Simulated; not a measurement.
# Diamond (Fd-3m, 2 atoms a cell): band gap by G0W0 on HSE06

Wanted: the gap of Diamond (Fd-3m, 2 atoms a cell) with a many-body correction, and the time that it takes.

Calculated with the unnamed code; HSE06, then G0W0 on it, plane waves, PAW.

**The experiments to reproduce.**

- Gap 5.5 eV: band gap, experimental literature value; bulk crystal (quoted in “Fermi level pinning by defects can explain the large reported carbon 1s binding energy variations in diamond”, 2019, arxiv:1902.02958).

- Gap 5.47 eV: experimental band gap used as input; bulk crystal (quoted in “Enhanced Electron Emission Performance and Air‐Surface Stability in ScO‐Terminated Diamond for Thermionic Energy Converters”, 2024, pmc:11600692).

**1. The starting structure**

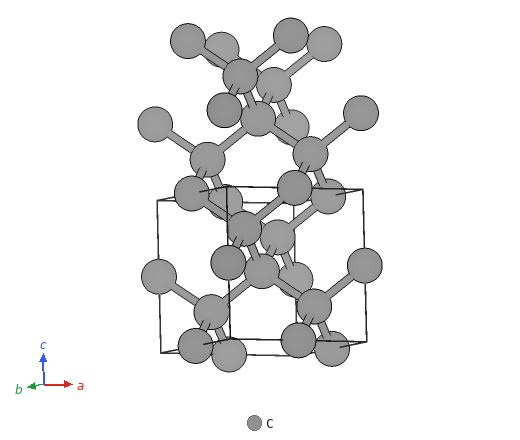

The starting structure, seen from a free direction (carbon grey). 1×1×2 cells are drawn. This picture shows the conventional cell, with its axes. Some periodic images of atoms are drawn too.

Structure file:

```cif
data_structure
_symmetry_space_group_name_H-M 'Fd-3m:1'
_symmetry_Int_Tables_number 227
_cell_length_a 3.5667
_cell_length_b 3.5667
_cell_length_c 3.5667
_cell_angle_alpha 90.000
_cell_angle_beta 90.000
_cell_angle_gamma 90.000
_cell_volume 45.37
loop_
_atom_site_label
_atom_site_type_symbol
_atom_site_symmetry_multiplicity
_atom_site_Wyckoff_symbol
_atom_site_fract_x
_atom_site_fract_y
_atom_site_fract_z
_atom_site_occupancy
C1 C 8 b 0.00000 0.00000 0.50000 1
```

The cell and positions come from the Crystallography Open Database and are kept as given unless a step says otherwise.

The logs state that the PAW files were generated under PBE.

**2. HSE06 levels on the mesh and at listed points**

HSE06 mixes in a quarter of exact exchange at short range.

This step: DFT, HSE06, plane waves, PAW; PAW set soft_1.

Input file input.yaml:

```yaml
crystal:
  lattice:
    - [0.0, 1.78337, 1.78337]
    - [1.78337, 0.0, 1.78337]
    - [1.78337, 1.78337, 0.0]
  atoms:
    - { symbol: C, position: [0.0, 0.0, 0.0] }
    - { symbol: C, position: [0.25, 0.25, 0.25] }
kpoints:
  mp_grid: { grid: [8, 8, 8] }
  band_path:
    path:
      - [0.0, 0.0, 0.0]
      - [0.5, 0.0, 0.5]
      - [0.625, 0.25, 0.625]
      - [0.375, 0.375, 0.75]
      - [0.5, 0.5, 0.5]
      - [0.5, 0.25, 0.75]
      - [0.35, 0.0, 0.35]
    npoints: 1
hamiltonian:
  xc: hse06
  pseudopotentials: { kind: paw, paw: { folder: soft_1 } }
scf:
  occupations: { method: fixed }
  n_extra_bands: 4
output:
  eigenvalues: true
```

The run is started by

```console
> dft run input.yaml --threads 4 --pin off --max-ram 138240MiB --backend cuda --events-out ev --progress --plain --runs-dir out --devices 1 --max-vram 26GiB
```

Numbers of over 12 decimals in the logs are rounded to 6 here.

The program printed:

```text
scf.n_extra_bands = 4 over 4 filled bands (N_el = 8.0): the run solves 8 bands
GPUs: using 1 of 1 available (devices: 1).
Engine: dft, x86_64-unknown-linux-gnu
Pseudopotentials: kind: paw
Pseudopotential: C, paw, valence charge 4, recommended cutoff 420 eV (normal), soft_1/C.paw
Functional definition: HSE06
  parameter a = 0.25
  parameter omega = 0.11/bohr
  exchange = pbe_x - a*pbe_x_sr(omega) + a*exact_x_sr(omega)
  correlation = pbe_c
davidson cushion auto → on  (no smearing: the cushion is to keep the highest requested band from converging to the state above it; pin scf.eigensolver.cushion to override)
device memory: the entry about to start is reckoned to put 0.3 GiB on a device that reports 48.4 GiB free (of which the cap on the GPU budget leaves the run 26.0 GiB)
GPU FFT provider: cuFFT
GPU libraries: cuBLAS 13.8.2, cuFFT 12.4.0, cuSOLVER 12.3.4
Crystal: 2 atoms, lattice volume = 11.344 Å³
Basis set: ecut = 420 eV, 229 PW (Γ)
Bands: 8, of which v1, the nominal top of the filled ones, is band 4 counted from 1 (3 counted from 0)
Symmetry: 48 space group operations
Space group: Fd-3m (ITA 227), of the structure as read, at distance tolerance 2.2e-5 Å
k-points: 29 of 512
Non-local potential: C, projectors of the file, l = 0: 2, l = 1: 2, l = 2: 1
PAW form: soft (Blöchl's): semilocal exchange-correlation on the pseudo side does not see the compensation charge
PAW frozen core: C, regenerated for the run's functional, and the local potential with it (the file was generated under x = pbe(κ = 0.804, μ = 0.219515), c = pbe(β = 0.066725))
PAW one-centre angular grid: C, 110 points (default); XC on 64 Gauss nodes
Initial density: superposition of atomic densities (chi_scale 0.1, normalization cell)
Initial wavefunctions: pseudopotential atomic-orbital guess
GPU buffer pool allocated for 5832 grid points (all kernels)
GPU transforms: local potential and band sums: pruned to the plane-wave sphere, on 18×18×18
Functional: x = pbe(κ = 0.804, μ = 0.219515), c = pbe(β = 0.066725), warm-up for x = pbe(κ = 0.804, μ = 0.219515) + 0.25 (exact − pbe) at short range (hse, ω = 0.207870 Å⁻¹), c = pbe(β = 0.066725); HSE06 as pw.x's `hse` composes it (authors' and Libxc's form: `xc: wpbeh`)
SCF iter   1: F=—  HF=-502.165466 eV  |F-HF|=—  |Δ(HF+E_count)|=         —  Δρ=1.39e-1  dr2=1.55e0  ethr=1.00e-1  ⟨swp⟩=3.6  Hψ=835  notcnv=0
preconditioner: auto → none  [insulator: Δε(μ)=4.820 eV  Ē_g=19.620 eV  n_scr=0 (ndim 8)  ℏωp=31.2 eV  f_vac=0.000]
SCF iter   2: F=—  HF=-501.665249 eV  |F-HF|=—  |Δ(HF+E_count)|=   5.00e-1  Δρ=5.59e-2  dr2=2.19e-1  ethr=1.93e-2  ⟨swp⟩=2.0  Hψ=580  notcnv=0
iter 3 solved again at ethr=1.57e-5 eV; its pass at ethr=2.73e-3 eV (dr2=1.25e-3 eV) is discarded
SCF iter   3: F=-501.614272 eV  HF=-501.613722 eV  |F-HF|=5.51e-4  |Δ(HF+E_count)|=   5.15e-2  Δρ=5.59e-3  dr2=1.14e-3  ethr=1.57e-5  ⟨swp⟩=3.0  Hψ=1304  notcnv=0
eigensolver tolerance schedule: the retry pair's looser diagonalisation over-reported the residual by 0.10 of it (diagonalisation noise at 0.10 of the residual, at the tolerance the schedule requests for it); recorded, not acted on — ethr = c·dr2/N_el stays at c = 1.0e-1
SCF 1 stopped early in 3 iterations: F = -501.614272 eV  dr2 = 1.14e-3
  greatest PAW one-centre occupation: 0.646 electrons in one spin orbital (limit 2), on the C atom at site 1 (counted from 0), in its partial waves of l = 0
device memory: the entry about to start is reckoned to put 1.1 GiB on a device that reports 48.4 GiB free (of which the cap on the GPU budget leaves the run 26.0 GiB)
GPU FFT provider: cuFFT
GPU libraries: cuBLAS 13.8.2, cuFFT 12.4.0, cuSOLVER 12.3.4
Initial density: handed on by an earlier stage of this run
Initial wavefunctions: those handed on with the density
GPU buffer pool allocated for 5832 grid points (all kernels)
GPU transforms: local potential and band sums: pruned to the plane-wave sphere, on 18×18×18
Functional: x = pbe(κ = 0.804, μ = 0.219515) + 0.25 (exact − pbe) at short range (hse, ω = 0.207870 Å⁻¹), c = pbe(β = 0.066725); HSE06 as pw.x's `hse` composes it (authors' and Libxc's form: `xc: wpbeh`)
Exchange kernel: α = 0.2500, screened, ω = 0.2079 Å⁻¹, Wigner–Seitz truncation, v(0) = 1044.2968 eV·Å³, q-mesh 8×8×8, nearest image of the exchange supercell L = 20.18 Å, pair-density grid 12×12×12, without the augmentation charges, whose exchange is taken in its separable form by FFT convolution over the k-point mesh (sized by the pseudopotential files, 15×15×15 at the most), smooth part of the exact exchange by density-matrix convolution in up to 841.3 MiB of GPU memory as planned if the GPU has room (build and FFT work areas not counted)
Frozen-core exchange: fock
SCF iter   1: F=—  HF=-501.763614 eV  |F-HF|=—  |Δ(HF+E_count)|=         —  Δρ=1.51e-2  dr2=9.36e-3  ethr=1.43e-4  ⟨swp⟩=4.0  Hψ=982  notcnv=0
preconditioner: auto → none  [insulator: Δε(μ)=5.222 eV  Ē_g=22.200 eV  n_scr=0 (ndim 8)  ℏωp=31.2 eV  f_vac=0.000]
SCF iter   2: F=—  HF=-501.760679 eV  |F-HF|=—  |Δ(HF+E_count)|=   2.94e-3  Δρ=7.01e-3  dr2=1.76e-3  ethr=1.06e-4  ⟨swp⟩=2.0  Hψ=580  notcnv=0
SCF iter   3: F=—  HF=-501.762063 eV  |F-HF|=—  |Δ(HF+E_count)|=   1.38e-3  Δρ=1.37e-3  dr2=6.82e-5  ethr=2.08e-5  ⟨swp⟩=2.3  Hψ=590  notcnv=0
SCF iter   4: F=-501.762043 eV  HF=-501.762043 eV  |F-HF|=1.71e-7  |Δ(HF+E_count)|=   1.98e-5  Δρ=1.45e-4  dr2=1.72e-6  ethr=7.96e-7  ⟨swp⟩=2.0  Hψ=581  notcnv=0
SCF 2 stopped early in 4 iterations: F = -501.762043 eV  dr2 = 1.72e-6
  greatest PAW one-centre occupation: 0.649 electrons in one spin orbital (limit 2), on the C atom at site 1 (counted from 0), in its partial waves of l = 0
hybrid outer 1: dexx = +2.003e-3 eV, tail = 1.20e-5 eV
GPU FFT provider: cuFFT
GPU libraries: cuBLAS 13.8.2, cuFFT 12.4.0, cuSOLVER 12.3.4
GPU buffer pool allocated for 5832 grid points (all kernels)
GPU transforms: local potential and band sums: pruned to the plane-wave sphere, on 18×18×18
Exchange kernel: α = 0.2500, screened, ω = 0.2079 Å⁻¹, Wigner–Seitz truncation, v(0) = 1044.2968 eV·Å³, q-mesh 8×8×8, nearest image of the exchange supercell L = 20.18 Å, pair-density grid 12×12×12, without the augmentation charges, whose exchange is taken in its separable form by FFT convolution over the k-point mesh (sized by the pseudopotential files, 15×15×15 at the most), smooth part of the exact exchange by density-matrix convolution in up to 841.3 MiB of GPU memory as planned if the GPU has room (build and FFT work areas not counted)
Frozen-core exchange: fock
SCF iter   1: F=—  HF=-501.762071 eV  |F-HF|=—  |Δ(HF+E_count)|=         —  Δρ=8.66e-5  dr2=3.19e-7  ethr=7.50e-7  ⟨swp⟩=2.1  Hψ=585  notcnv=0
preconditioner: auto → none  [insulator: Δε(μ)=5.288 eV  Ē_g=22.202 eV  n_scr=0 (ndim 8)  ℏωp=31.2 eV  f_vac=0.000]
iter 2 solved again at ethr=6.19e-11 eV; its pass at ethr=3.00e-9 eV (dr2=4.95e-9 eV) is discarded
SCF iter   2: F=-501.762071 eV  HF=-501.762071 eV  |F-HF|=6.78e-9  |Δ(HF+E_count)|=   4.85e-8  Δρ=1.67e-5  dr2=9.90e-9  ethr=6.19e-11  ⟨swp⟩=2.2  Hψ=1357  notcnv=0
SCF 3 converged in 2 iterations: F = -501.762071 eV  dr2 = 9.90e-9
hybrid outer 2: dexx = +9.760e-8 eV, tail = 2.65e-8 eV, Δε = 2.10e-3 eV (about 1.26e-4 eV left of the loop's levels)
device memory: the entry about to start is reckoned to put 0.2 GiB on a device that reports 48.3 GiB free (of which the cap on the GPU budget leaves the run 26.0 GiB)
NSCF: frozen V_eff on 7 k-points
hybrid SCF converged: 2 outer / 6 inner (+3 warm-up), last move |dexx| = 9.76e-8 eV, tail = 2.65e-8 eV
Stability not checked: this state was not tested for a lower state beside it, because the functional holds exact exchange (a hybrid, or Hartree-Fock), whose exchange loop this test does not read (fock_operator; see scf.lower_state_search)
Free energy (F): -501.762071 eV
Frozen-core exchange: fock
Harris-Foulkes:  -501.762071 eV  (|F-HF|=6.78e-9)
Internal energy: -501.762071 eV  (E = F + TS)
E sigma→0 (E₀):  -501.762071 eV
Fermi energy:    12.726965 eV
--- Per-component energies (eV) ---
  E_band       = 23.047809
  E_kinetic    = 179.463206
  E_local      = -108.891870  (includes V_loc(G=0)·N_el)
  E_nonlocal   = 44.794307
  E_hartree    = 26.167824
  E_xc         = -77.378836
  E_vxc        = -94.591494  (∫ρ·V_xc dr)
  E_exx        = -18.297799  (= α·E_x^exact, valence–valence)
  E_paw        = -199.623145  (= ΣΔE_a)
  E_vpaw       = -13.466686  (= ΣTr[D̂ρ^β])
  E_aug_tail   = 0.000043  (compensation charges beyond the density's cutoff)
  E_ewald      = -347.961363
  E_core_change = -0.034436  (= ΣΔE_core)
  E_smearing   = -0.000000  (= −TS)
  E_closure    = 0.000000  (closes the sum)
  Σ components = -501.762071   (vs F -501.762071, Δ=0.00e0)
--- Band table (eV; the first three rows and the last of 29) ---
  k-point 0: bands = ["-10.8118", "12.7270", "12.7270", "12.7270", "19.7031", "19.7031", "19.7031", "27.9201"]
  k-point 1: bands = ["-10.3441", "10.1203", "12.0330", "12.0330", "20.6217", "20.6217", "21.0206", "28.3251"]
  k-point 2: bands = ["-8.9548", "5.5140", "10.8335", "10.8335", "22.0717", "22.0717", "22.3354", "29.3325"]
  k-point 28: bands = ["-0.5112", "-0.5112", "3.6890", "3.6890", "24.8835", "24.8835", "26.9535", "26.9535"]
```

Wall time 25 s (1 × NVIDIA H100 80GB HBM3 (shared by 3 runs) with 4 threads of AMD EPYC 7R13 (Zen 3), shared host); peak memory 1 GiB.

The column dr2 measures how far the density is from self-consistency, as an energy; F and HF (Harris–Foulkes) agree once it is small.

This step gave:

- gap: 5.289 eV
- valence top at: Γ
- conduction bottom at: k = (0.000, 0.375, 0.375)
- least direct gap: 6.976 eV
- exact-exchange fraction: 0.25

Over mesh and listed points the gap is 5.289 eV, from k = Γ to k = (0.000, 0.375, 0.375). The least direct gap found is 6.976 eV, at k = Γ.

(Continued in part 2 of 2.)

[Paths, hosts, dates, memory and timing lines, banners, echoed tables and standing remarks are left out of the program output.]

[Logs are printed without paths, hosts, clocks, repeated set-up lines and the standing remarks that a program may print on its own settings, such as how far it seeks lower states.]

[Runs of the session that timed out or met a known fault of the program may be left out.]

[Cells called generated may have been cut or substituted from an entry of the Crystallography Open Database or the Materials Project.]

[Hosts, paths, dates, database ids (printed as entryN), source tags and the programs' standing remarks are cut or masked in the printed files.]

[Where an RPA ε∞ is given, it is that of the G0W0 mesh and is not shown converged in it. Names of k-points follow the symmetry that the program found, which can be lower than the space group named. Band edges on a path are those of the sampled points; other points can move an edge, and change direct to indirect where valleys lie close.]

[Hybrid gaps are those of their k-mesh and are not shown converged in it.]
